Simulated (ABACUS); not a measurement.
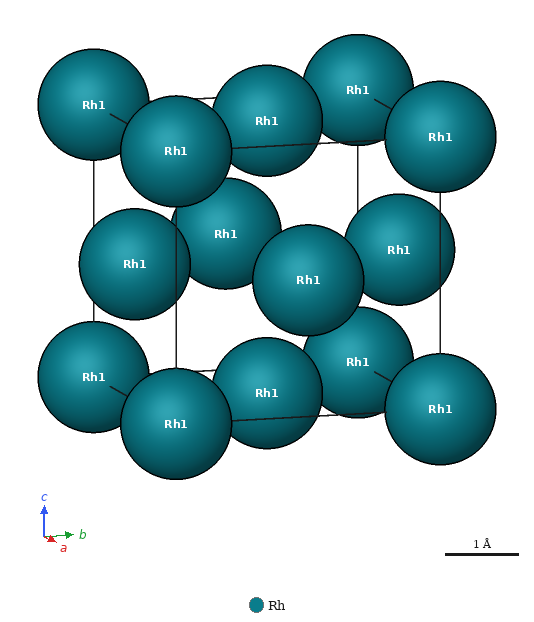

The input geometry (spheres-only view of the cell 4 times as large as that of the calculation, set on its symmetry axes, seen slightly off an axis; atoms are numbered from 1 in the order of the input).

## Single-point calculation at one volume of an equation of state of Rh (part 1 of 2)

- system: Rh (1 atom in the cell)
- method: Kohn-Sham DFT of a periodic cell, BLYP, SG15 ONCV 1.2 PBE, no spin polarisation (ABACUS 3.10.1)

The structure derives from an entry of the Crystallography Open Database. It belongs to a series of runs on one base structure; here: volume scaled by 1.02.

What the program printed:
```
ABACUS v3.10.1

               Atomic-orbital Based Ab-initio Computation at UStc

 ------------------------------------------------------------------------------------

 READING GENERAL INFORMATION
                           global_out_dir = OUT.Rh/
                           global_in_card = INPUT
                               pseudo_dir = ./
                              orbital_dir = ./
                                    DSIZE = 4
                                    GSIZE = 1

 READING UNITCELL INFORMATION
                                    ntype = 1
                  lattice constant (Bohr) = 1.88973
              lattice constant (Angstrom) = 1

 READING ATOM TYPE 1
                               atom label = Rh
                      L=0, number of zeta = 3
                      L=1, number of zeta = 2
                      L=2, number of zeta = 2
                      L=3, number of zeta = 1
             number of atom for this type = 1

                        TOTAL ATOM NUMBER = 1
DIRECT COORDINATES
    atom                   x                   y                   z     mag                  vx                  vy                  vz
taud_Rh1            0.0000000000        0.0000000000        0.0000000000  0.0000        0.0000000000        0.0000000000        0.0000000000

                          Volume (Bohr^3) = 94.1049
                             Volume (A^3) = 13.9449

 Lattice vectors: (Cartesian coordinate: in unit of a_0)
                   +0            +1.91042            +1.91042
             +1.91042                  +0            +1.91042
             +1.91042            +1.91042                  +0
 Reciprocal vectors: (Cartesian coordinate: in unit of 2 pi/a_0)
            -0.261723           +0.261723           +0.261723
            +0.261723           -0.261723           +0.261723
            +0.261723           +0.261723           -0.261723
 The esolver type has been set to : ksdft_lcao

                PAO radial cut off (Bohr) = 10

 Read in pseudopotential file is Rh_ONCV_PBE-1.2.upf
                     pseudopotential type = NC
          exchange-correlation functional = PBE
                 nonlocal core correction = 0
                        valence electrons = 17
                                     lmax = 2
                           number of zeta = 0
                     number of projectors = 6
                           L of projector = 0
                           L of projector = 0
                           L of projector = 1
                           L of projector = 1
                           L of projector = 2
                           L of projector = 2
 XC functional updated to : GGA_X_B88+GGA_C_LYP
          exchange-correlation functional = GGA_X_B88+GGA_C_LYP
     initial pseudo atomic orbital number = 0

 SETUP THE ELECTRONS NUMBER
            electron number of element Rh = 17
      total electron number of element Rh = 17
            AUTOSET number of electrons:  = 17
                           occupied bands = 9
                                   NLOCAL = 26
                                   NBANDS = 13
                                   NBANDS = 13
                                   NLOCAL = 26

%%%%%%%%%%%%%%%%%%%%%%%%%%%%%%%%%%%%%%%%%%%%%%%%%%%%%%%%%%%%%%%%%%%%%%%%%%%%%%%%%%%%%%%%%%%%%%%%%%%%%%%%%%
 Warning: the number of valence electrons in pseudopotential > 9 for Rh: [Kr] 4d8 5s1
 Pseudopotentials with additional electrons can yield (more) accurate outcomes, but may be less efficient.
 If you're confident that your chosen pseudopotential is appropriate, you can safely ignore this warning.
%%%%%%%%%%%%%%%%%%%%%%%%%%%%%%%%%%%%%%%%%%%%%%%%%%%%%%%%%%%%%%%%%%%%%%%%%%%%%%%%%%%%%%%%%%%%%%%%%%%%%%%%%%

 SETUP THE PLANE WAVE BASIS
 energy cutoff for charge/potential (unit:Ry) = 400
            fft grid for charge/potential = [ 36, 36, 36 ]
                        fft grid division = [ 3, 3, 3 ]
        big fft grid for charge/potential = [ 12, 12, 12 ]
                                     nbxx = 432
                                     nrxx = 11664

 SETUP PLANE WAVES FOR CHARGE/POTENTIAL
                    number of plane waves = 12675
                         number of sticks = 721

 PARALLEL PW FOR CHARGE/POTENTIAL
     PROC   COLUMNS(POT)             PW
        1            180           3168
        2            180           3168
        3            181           3171
        4            180           3168
 --------------- sum -------------------
        4            721          12675
                            number of |g| = 177
                                  max |g| = 36.1674
                                  min |g| = 0.205496

----------- Double Check Mixing Parameters Begin ------------
mixing_type: broyden
mixing_beta: 0.7
mixing_gg0: 1
mixing_gg0_min: 0.1
mixing_ndim: 8
----------- Double Check Mixing Parameters End ------------

 LATTICE VECTORS: (CARTESIAN COORDINATE: IN UNIT OF A0)
                   +0            +1.91042            +1.91042
             +1.91042                  +0            +1.91042
             +1.91042            +1.91042                  +0
                       right hand lattice = 1
                                   NORM_A = 2.70174
                                   NORM_B = 2.70174
                                   NORM_C = 2.70174
                           ALPHA (DEGREE) = 60
                           BETA  (DEGREE) = 60
                           GAMMA (DEGREE) = 60

 The lattice vectors have been changed (STRU_SIMPLE.cif)

(for optimal symmetric configuration:)
                             BRAVAIS TYPE = 3
                     BRAVAIS LATTICE NAME = 03. Cubic F (face-centered)
                                    ibrav = 3
                                    IBRAV = 3
                                  BRAVAIS = FACE CENTERED CUBIC
                       LATTICE CONSTANT A = 3.82084
Original cell was already a primitive cell.
                        ROTATION MATRICES = 48
              PURE POINT GROUP OPERATIONS = 48
                   SPACE GROUP OPERATIONS = 48
                              POINT GROUP = O_h
               POINT GROUP IN SPACE GROUP = O_h

 SETUP K-POINTS
                                    nspin = 1
                   Input type of k points = Monkhorst-Pack(Gamma)
                                   nkstot = 1331
                       right hand lattice = 1
(for reciprocal lattice: )
                             BRAVAIS TYPE = 2
                     BRAVAIS LATTICE NAME = 02. Cubic I (body-centered)
                                    ibrav = 2
                       right hand lattice = 1
(for k-lattice: )
                             BRAVAIS TYPE = 2
                     BRAVAIS LATTICE NAME = 02. Cubic I (body-centered)
                                    ibrav = 2
                       right hand lattice = 1
                        ROTATION MATRICES = 48
                               nkstot_ibz = 56
K-POINTS REDUCTION ACCORDING TO SYMMETRY
     IBZ    DIRECT_X    DIRECT_Y    DIRECT_Z  WEIGHT  ibz2bz
       1  0.00000000  0.00000000  0.00000000  0.0008       0
       2  0.09090909  0.09090909  0.09090909  0.0060       1
       3  0.18181818  0.18181818  0.18181818  0.0060       2
       4  0.27272727  0.27272727  0.27272727  0.0060       3
       5  0.36363636  0.36363636  0.36363636  0.0060       4
       6  0.45454545  0.45454545  0.45454545  0.0060       5
       7  0.09090909  0.09090909  0.00000000  0.0045      12
       8  0.18181818  0.18181818  0.09090909  0.0180      13
       9  0.27272727  0.27272727  0.18181818  0.0180      14
      10  0.36363636  0.36363636  0.27272727  0.0180      15
      11  0.45454545  0.45454545  0.36363636  0.0180      16
      12 -0.45454545  0.45454545  0.45454545  0.0180      17
      13  0.45454545  0.36363636  0.36363636  0.0180      18
      14  0.36363636  0.27272727  0.27272727  0.0180      19
      15  0.27272727  0.18181818  0.18181818  0.0180      20
      16  0.18181818  0.09090909  0.09090909  0.0090      21
      17  0.18181818  0.18181818  0.00000000  0.0045      24
      18  0.27272727  0.27272727  0.09090909  0.0180      25
      19  0.36363636  0.36363636  0.18181818  0.0180      26
      20  0.45454545  0.45454545  0.27272727  0.0180      27
      21 -0.36363636  0.45454545  0.45454545  0.0180      28
      22 -0.45454545  0.36363636  0.36363636  0.0180      29
      23  0.45454545  0.27272727  0.27272727  0.0180      30
      24  0.36363636  0.18181818  0.18181818  0.0090      31
      25  0.27272727  0.27272727  0.00000000  0.0045      36
      26  0.36363636  0.36363636  0.09090909  0.0180      37
      27  0.45454545  0.45454545  0.18181818  0.0180      38
      28 -0.27272727  0.45454545  0.45454545  0.0180      39
      29 -0.36363636  0.36363636  0.36363636  0.0180      40
      30 -0.45454545  0.27272727  0.27272727  0.0090      41
[... 26 further k points ...]

                               nkstot now = 56
[... K-POINTS DIRECT COORDINATES: 56 rows ...]

           k-point number in this process = 56
       minimum distributed K point number = 56
[... stars of the k points ...]

[... K-POINTS CARTESIAN COORDINATES: 56 rows ...]

[... K-POINTS DIRECT COORDINATES: 56 rows ...]

 SETUP PLANE WAVES FOR WAVE FUNCTIONS
     energy cutoff for wavefunc (unit:Ry) = 100
              fft grid for wave functions = [ 36, 36, 36 ]
                    number of plane waves = 2277
                         number of sticks = 235

 PARALLEL PW FOR WAVE FUNCTIONS
     PROC   COLUMNS(POT)             PW
        1             59            569
        2             59            569
        3             59            570
        4             58            569
 --------------- sum -------------------
        4            235           2277

 SET NONLOCAL PSEUDOPOTENTIAL PROJECTORS
 max number of nonlocal projetors among all species is 6

 -------------------------------------------
 SELF-CONSISTENT
 -------------------------------------------

 SETUP SEARCHING RADIUS FOR PROGRAM TO SEARCH ADJACENT ATOMS
                  longest orb rcut (Bohr) = 7
   longest nonlocal projector rcut (Bohr) = 2.64
                     search radius (Bohr) = 19.3
              searching radius is (Bohr)) = 19.3
         searching radius unit is (Bohr)) = 1.89
                         PeriodicBoundary = 1
                        Radius(unit:lat0) = 10.2
                                   glayer = [ 6, 6, 6 ]
                             glayer_minus = [ 5, 5, 5 ]

Find the coordinate range of the input atom(unit:lat0).
                                  min_tau = [ -19.1, -19.1, -19.1 ]
                                  max_tau = [ 19.1, 19.1, 19.1 ]
                                BoxNumber = [ 11, 11, 11 ]

 SETUP EXTENDED REAL SPACE GRID FOR GRID INTEGRATION
                          real space grid = [ 36, 36, 36 ]
                 big cell numbers in grid = [ 12, 12, 12 ]
             meshcell numbers in big cell = [ 3, 3, 3 ]
                        extended fft grid = [ 21, 21, 21 ]
                dimension of extened grid = [ 55, 55, 55 ]
                            UnitCellTotal = 125
              Atom number in sub-FFT-grid = 1
    Local orbitals number in sub-FFT-grid = 26
                                ParaV.nnr = 42081
                                 init_chg = atomic

 LCAO ALGORITHM --------------- ION=   1  ELEC=   1--------------------------------

 Density error is 0.0150678328392
----------------------------------------------------------
     Energy           Rydberg                 eV
----------------------------------------------------------
 E_KohnSham     -216.8174664930      -2949.9529702290
 E_Harris       -217.2396032806      -2955.6964358752
 E_Fermi        1.7204753352         23.4082678272
----------------------------------------------------------

 LCAO ALGORITHM --------------- ION=   1  ELEC=   2--------------------------------

 Density error is 0.00544287794459
----------------------------------------------------------
     Energy           Rydberg                 eV
----------------------------------------------------------
 E_KohnSham     -216.8179696797      -2949.9598164353
 E_Harris       -216.6514147977      -2947.6937210102
 E_Fermi        1.7078948515         23.2371015647
----------------------------------------------------------

 LCAO ALGORITHM --------------- ION=   1  ELEC=   3--------------------------------

 Density error is 0.00215170843601
----------------------------------------------------------
     Energy           Rydberg                 eV
----------------------------------------------------------
 E_KohnSham     -216.8180701547      -2949.9611834677
 E_Harris       -216.9247932767      -2951.4132260354
 E_Fermi        1.7159347225         23.3464896221
----------------------------------------------------------

 LCAO ALGORITHM --------------- ION=   1  ELEC=   4--------------------------------

 Density error is 0.000144487104479
----------------------------------------------------------
     Energy           Rydberg                 eV
----------------------------------------------------------
 E_KohnSham     -216.8180943664      -2949.9615128852
 E_Harris       -216.8187844136      -2949.9709014589
 E_Fermi        1.7133419682         23.3112133904
----------------------------------------------------------

 LCAO ALGORITHM --------------- ION=   1  ELEC=   5--------------------------------

 Density error is 6.53625432843e-06
----------------------------------------------------------
     Energy           Rydberg                 eV
```
